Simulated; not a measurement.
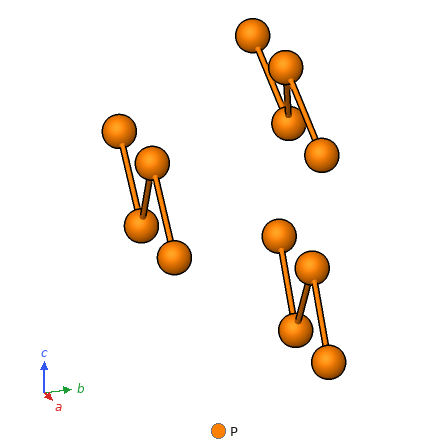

System: O on a slab of content P. The picture shows the clean slab (repeated in the plane, vacuum cut away).

The given structure:
```
CELL_PARAMETERS angstrom
6.64500 0.00000 0.00000
-1.66130 5.09580 0.00000
0.00000 0.00000 22.65110
ATOMIC_POSITIONS crystal
P 0.44681 0.78724 0.37526
P 0.94681 0.78724 0.37526
P 0.19681 0.78724 0.44078
P 0.69681 0.78724 0.44078
P 0.30319 0.21276 0.46724
P 0.80319 0.21276 0.46724
P 0.04792 0.19180 0.53309
P 0.54792 0.19180 0.53309
P 0.43971 0.76199 0.54870
P 0.93971 0.76199 0.54870
P 0.17117 0.68867 0.60941
P 0.67117 0.68867 0.60941
```

One of the inputs:
```
crystal:
  lattice:
    - [6.6450485288, 0.0, 0.0]
    - [-1.6612621322, 5.0957603588, 0.0]
    - [0.0, 0.0, 24.6510753724]
  atoms:
    - { symbol: P, position: [0.4468098297, 0.7872393188, 0.3448125436] }
    - { symbol: P, position: [0.9468098297, 0.7872393188, 0.3448125436] }
    - { symbol: P, position: [0.1968098297, 0.7872393188, 0.4050213969] }
    - { symbol: P, position: [0.6968098297, 0.7872393188, 0.4050213969] }
    - { symbol: P, position: [0.3031901703, 0.2127606812, 0.4293293917] }
    - { symbol: P, position: [0.8031901703, 0.2127606812, 0.4293293917] }
    - { symbol: P, position: [0.0479243677, 0.1918003109, 0.4898410881] }
    - { symbol: P, position: [0.5479243677, 0.1918003109, 0.4898410881] }
    - { symbol: P, position: [0.4397086475, 0.7619895621, 0.5041806612] }
    - { symbol: P, position: [0.9397086475, 0.7619895621, 0.5041806612] }
    - { symbol: P, position: [0.1711707116, 0.6886725062, 0.5599650854] }
    - { symbol: P, position: [0.6711707116, 0.6886725062, 0.5599650854] }
    - { symbol: O, position: [0.504504045, 0.0220058396, 0.5510405254] }
basis:
  ecutwfc: 420
kpoints:
  mp_grid: { grid: [5, 6, 1] }
hamiltonian:
  xc: pbe
  dispersion: d3bj
scf:
  occupations: { method: gaussian, width: 0.1 }
output:
  forces: true
  eigenvalues: true
relax:
  adjacent_minimum: "off"
  f_tol: 0.03
  max_steps: 70
  constraints: [{ sites: [0, 1, 2, 3, 4, 5] }]
efield:
  axis: 3
  dipole_correction: true
  ramp_width: 0.04
```

Launched with:
```bash
dft run input.yaml --threads 2 --pin off --max-ram 5120MiB --backend cpu --events-out ev --progress --plain --runs-dir out
```

Method: adsorption at several starting sites on a slab cut from the named crystal, one adsorbate a surface cell, the lower planes held, the adsorption energy counts from the clean slab and the free, spin-polarised adsorbate, negative where bound, plane waves with PAW datasets, Γ-centred k mesh. Level: PBE with D3(BJ), no spin polarisation.

- crystal formula: P
- crystal space group number: 64
- Miller index h: 0
- Miller index k: 0
- Miller index l: 1
- top plane: P
- bottom plane: P
- planes: 6
- surface cell: (2, 1)
- slab thickness as cut: 5.65 Å
- vacuum: 17 Å
- surface area: 33.86 Å²
- wave cutoff: 420 eV
- k mesh: 5×6×1
- occupations: Gaussian
- smearing width: 0.1 eV
- boundary: dipole corrected
- adsorbate: O

Sites are named by a rule of distances and placed in fractions of the cell vectors a and b; the slab's top layers relax too; key: 1 = top site at (0.17, 0.69); 2 = hollow site at (0.51, 0.02); 3 = bridge site at (0.67, 0.19).

What does the calculation give for the adsorption energy of each starting site?

The adsorbate slid sideways from no. 1 (by 0.8 Å) and no. 3 (by 1.0 Å). Among these starts the lowest is no. 3, at −5.622 eV; the next, no. 1, is 0.184 eV higher.

```
starting site  adsorption energy (eV)  height over highest slab atom (Å)  lateral move (Å)  dipole change (e Å)
        no. 1                  -5.438                              0.946              0.85               -0.187
        no. 2                  -5.433                             -0.333              0.40                0.110
        no. 3                  -5.622                             -0.361              0.96                0.032
```

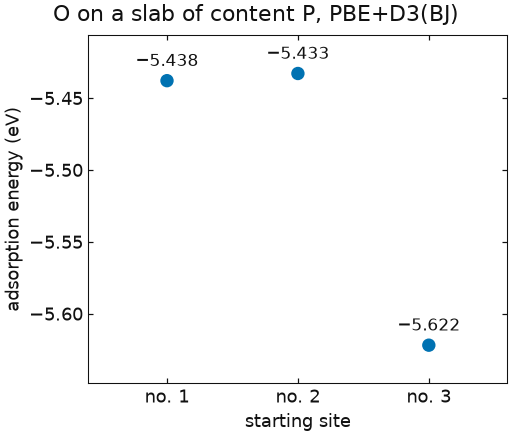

Keep in mind: no spin polarisation, a magnetic state may lie lower; xc potential rough in thin density.

Run times: 3 of the runs behind this (PBE+D3(BJ) relaxation; inputs of 13 atoms) took 2 to 2.7 min of wall time each, on 2 threads of AMD EPYC 9R45 (Zen 5). The hosts were shared with other jobs. The program was a development build.
